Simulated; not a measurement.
**Single-point calculation, with input and output: ZrTi**

ZrTi (P4/mmm, 2 atoms in the cell), computed with DFT LDA, scalar-relativistic, plane waves, PAW, no spin polarisation.

The structure derives from a Materials Project entry. Figures and captions count atoms from 1; the log counts them from 0 in places.

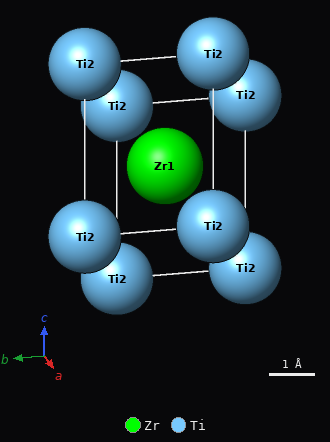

The structure as given in the input (spheres-only view of the cell of the calculation, seen at an oblique angle; atoms are numbered from 1 in the order of the input).

**Input**
```yaml
crystal:
  lattice:
    - [2.9616, 0.0, 0.0]
    - [0.0, 2.9616, 0.0]
    - [0.0, 0.0, 4.0882417392]
  atoms:
    - { symbol: Zr, position: [0.5, 0.5, 0.5] }
    - { symbol: Ti, position: [0.0, 0.0, 0.0] }
basis:
  ecutwfc: 520.0
kpoints:
  mp_grid: { grid: [14, 14, 12] }
hamiltonian:
  xc: lda
  pseudopotentials: { kind: paw }
scf:
  occupations: { method: gaussian, width: 0.15 }
output:
  forces: true
  stress: true
  eigenvalues: true
  write_density: true
  write_potential: true
  elf: true
  volumetric_format: npy
```

Hardware: 1 thread of Arm Neoverse N1, 98 GiB of memory available, shared host.

Run as:
```bash
dft run input.yaml --threads 1 --pin off --max-ram 2048MiB --backend cpu --events-out ev --progress --plain --runs-dir out
```

**What the program printed**
```
Engine: dft, aarch64-unknown-linux-gnu
Pseudopotentials: kind: paw
Pseudopotential: Zr, paw, valence charge 12, recommended cutoff 420 eV (normal), Zr.paw
Pseudopotential: Ti, paw, valence charge 12, recommended cutoff 420 eV (normal), Ti.paw
Functional definition: SPW92
  exchange = slater_x
  correlation = pw_c
Crystal: 2 atoms, lattice volume = 35.858 Å³
Basis set: ecut = 520 eV, 983 PW (Γ)
Bands: 16, of which v1, the nominal top of the filled ones, is band 12 counted from 1 (11 counted from 0)
Symmetry: 16 space group operations
Space group: P4/mmm (ITA 123), of the structure as read, at distance tolerance 3.3e-5 Å
k-points: 252 of 2352
Non-local potential: Zr, projectors of the file, l = 0: 3, l = 1: 2, l = 2: 2, l = 3: 2
Non-local potential: Ti, projectors of the file, l = 0: 3, l = 1: 2, l = 2: 3, l = 3: 1
PAW form: soft (Blöchl's): semilocal exchange-correlation on the pseudo side does not see the compensation charge
PAW frozen core: Zr, regenerated for the run's functional, and the local potential with it (the file was generated under x = pbe(κ = 0.804, μ = 0.2195149727645171), c = pbe(β = 0.06672455060314922))
PAW frozen core: Ti, regenerated for the run's functional, and the local potential with it (the file was generated under x = pbe(κ = 0.804, μ = 0.2195149727645171), c = pbe(β = 0.06672455060314922))
PAW one-centre angular grid: Zr, 590 points (default); XC on 64 Gauss nodes
PAW one-centre angular grid: Ti, 590 points (default); XC on 64 Gauss nodes
Initial density: superposition of atomic densities (neutral atoms: chi_scale 0, normalization atom), corrected by the library's trained network
Initial wavefunctions: pseudopotential atomic-orbital guess
Functional: x = slater, c = lda
SCF iter   1: F=—  HF=-6527.594199 eV  |F-HF|=—  |Δ(HF+E_count)|=         —  Δρ=6.79e-3  dr2=1.34e-2  ethr=1.77e-3  ⟨swp⟩=4.6  Hψ=16858  notcnv=0
preconditioner: auto → none  [metal: Δε(μ)=0.002 eV  Ē_g=3.146 eV  σ=0.150 eV  W_gap=0.01  n_scr=6 (ndim 8)  ℏωp=17.5 eV  f_vac=0.000  D(μ)=2.99/eV (n_scr^D=36)  sad-step TF]
SCF iter   2: F=—  HF=-6527.593521 eV  |F-HF|=—  |Δ(HF+E_count)|=   6.78e-4  Δρ=4.46e-3  dr2=9.86e-3  ethr=5.57e-5  ⟨swp⟩=1.0  Hψ=6048  notcnv=0
SCF iter   3: F=—  HF=-6527.592611 eV  |F-HF|=—  |Δ(HF+E_count)|=   9.10e-4  Δρ=5.96e-4  dr2=1.43e-4  ethr=4.11e-5  ⟨swp⟩=1.8  Hψ=4451  notcnv=0
SCF iter   4: F=—  HF=-6527.592586 eV  |F-HF|=—  |Δ(HF+E_count)|=   2.46e-5  Δρ=2.39e-4  dr2=4.96e-5  ethr=5.95e-7  ⟨swp⟩=2.0  Hψ=5691  notcnv=0
SCF iter   5: F=—  HF=-6527.592577 eV  |F-HF|=—  |Δ(HF+E_count)|=   9.62e-6  Δρ=7.52e-5  dr2=3.42e-6  ethr=2.07e-7  ⟨swp⟩=1.3  Hψ=4215  notcnv=0
SCF iter   6: F=—  HF=-6527.592576 eV  |F-HF|=—  |Δ(HF+E_count)|=   3.98e-7  Δρ=1.81e-5  dr2=2.97e-7  ethr=1.42e-8  ⟨swp⟩=1.8  Hψ=5101  notcnv=0
SCF iter   7: F=-6527.592576 eV  HF=-6527.592576 eV  |F-HF|=3.77e-9  |Δ(HF+E_count)|=   3.22e-8  Δρ=2.85e-6  dr2=4.75e-9  ethr=4.17e-10  ⟨swp⟩=7.0  Hψ=21290  notcnv=0
the search or the solves at the SCF's close seem to have found levels that the self-consistency loop had missed (the run counts 1). By its estimate they hold under 1e-12 electrons; where the run keeps them, the occupations were computed again with them
SCF 1 converged in 7 iterations: F = -6527.592576 eV  dr2 = 4.75e-9
  greatest PAW one-centre occupation: 0.999 electrons in one spin orbital (limit 2), on the Ti atom at site 1 (counted from 0), in its partial waves of l = 0
```

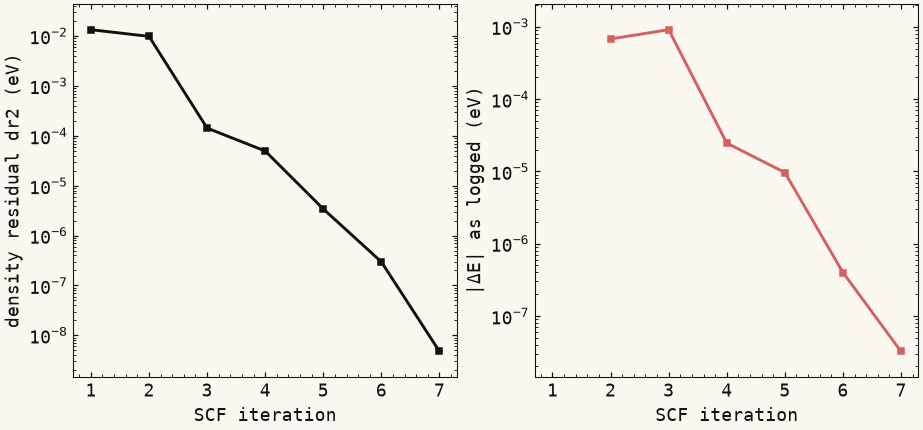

Convergence of the self-consistent field: density residual dr2 and size of the energy change against the SCF iteration. The residual falls at every step.

```
SCF converged after 7 iterations
Free energy (F): -6527.592576 eV
Harris-Foulkes:  -6527.592576 eV  (|F-HF|=3.77e-9)
Internal energy: -6527.559159 eV  (E = F + TS)
E sigma→0 (E₀):  -6527.575868 eV
Entropy (-TS):   -0.033417 eV (-16.709 meV/atom)
Fermi energy:    15.448696 eV
--- Per-component energies (eV) ---
  E_band       = -203.430030
  E_kinetic    = 612.412568
  E_local      = -1342.242929  (includes V_loc(G=0)·N_el)
  E_nonlocal   = 98.245102
  E_hartree    = 499.853475
  E_xc         = -259.124594
  E_vxc        = -314.872273  (∫ρ·V_xc dr)
  E_paw        = -3849.181051  (= ΣΔE_a)
  E_vpaw       = -256.678102  (= ΣTr[D̂ρ^β])
  E_aug_tail   = 0.000058  (compensation charges beyond the density's cutoff)
  E_ewald      = -2288.218140
  E_core_change = 0.696351  (= ΣΔE_core)
  E_smearing   = -0.033417  (= −TS)
  E_closure    = 0.000000  (closes the sum)
  Σ components = -6527.592576   (vs F -6527.592576, Δ=0.00e0)
--- Forces (eV/Å), atoms counted from 1 ---
  atom   1  Zr     0.00000000    -0.00000000     0.00000000
  atom   2  Ti    -0.00000000    -0.00000000     0.00000000
  max |Σ_I F_I| component: 3.25e-30 eV/Å
--- Stress (GPa, compression-positive) ---
        6.000451       0.000000       0.000000
        0.000000       6.000451       0.000000
        0.000000       0.000000       4.986550
  P = ⅓ Tr σ = 5.6625 GPa (56.625 kbar)
--- Band table (eV; the first three rows and the last of 252) ---
  k-point 0: bands = ["-40.5673", "-32.5790", "-17.2276", "-16.9853", "-16.9853", "-10.6863", "-10.1994", "-10.1994", "9.5048", "12.1518", "12.9706", "16.2151", "16.2151", "16.4861", "17.9820", "18.6359"]
  k-point 1: bands = ["-40.5672", "-32.5793", "-17.2256", "-16.9850", "-16.9850", "-10.6946", "-10.2001", "-10.2001", "9.5951", "12.1937", "13.0130", "16.2564", "16.2564", "16.3987", "17.9942", "18.4953"]
  k-point 2: bands = ["-40.5668", "-32.5800", "-17.2203", "-16.9842", "-16.9842", "-10.7172", "-10.2020", "-10.2020", "9.8591", "12.3058", "13.1389", "16.1534", "16.3784", "16.3784", "18.0283", "18.0874"]
  k-point 251: bands = ["-40.4943", "-32.3377", "-17.2633", "-17.2633", "-17.1358", "-11.1353", "-11.1353", "-10.5355", "12.8754", "14.1796", "14.5220", "14.5220", "15.3617", "15.3617", "17.1730", "19.0902"]
```

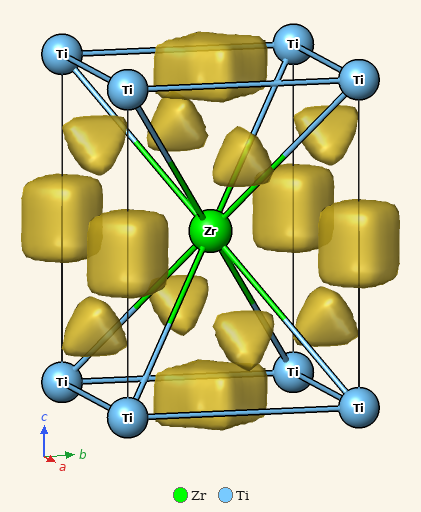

Isosurface of the ELF at 0.5 (yellow), seen slightly off an axis. Only the valence region is drawn (cores and ρ < 0.01 e/Å³ removed). Sticks mark near contacts. The outline is the cell set on symmetry axes. Profiles from the grid: Zr–Ti (2.93 Å): the ELF is about 0.20 at the midpoint; no shared electron pair. Zr–Zr (2.96 Å): the ELF is about 0.15 at the midpoint; no shared electron pair. The fields are those of the smooth PAW valence density.

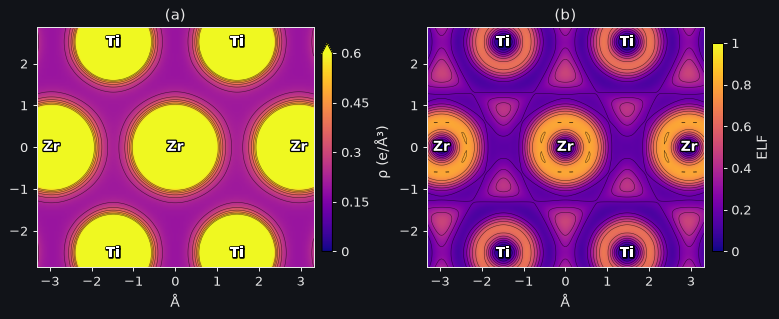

(a) valence charge density (pseudo); (b) ELF on the (101) plane of the conventional cell. The section cuts through Zr and Ti sites. Zr–Ti (2.93 Å): ρ at the midpoint is about 0.21 e/Å³; the ELF is about 0.20 at the midpoint; no shared electron pair. Zr–Zr (2.96 Å): ρ is about 0.22 e/Å³ halfway; the ELF is about 0.15 at the midpoint (no shared electron pair). Ti–Ti (2.96 Å): ρ is about 0.2 e/Å³ halfway; the ELF is about 0.30 at the midpoint; no shared electron pair. Away from the nuclei the density in this plane falls to 0.2 e/Å³ at its lowest. The strong features right at Zr and Ti lie inside the PAW spheres (semicore, d or f shells) and say nothing about bonding.

**Key numbers**

| quantity | value |
| --- | --- |
| outcome | converged |
| space group (tolerance 0.01 Å) | P4/mmm (123) |
| electrons treated | 24 |
| free energy | −6527.5926 eV |
| Fermi energy | 15.449 eV |
| gap on the k-point mesh | none (metallic) |
| pressure | 5.66 GPa |
| largest force (length of the vector) | under 0.001 eV/Å |
| wall time | 23 s |
| peak memory | 0.44 GiB |

**Notes**

The cell is under a pressure of 5.7 GPa at this level, so it is not at its equilibrium volume.
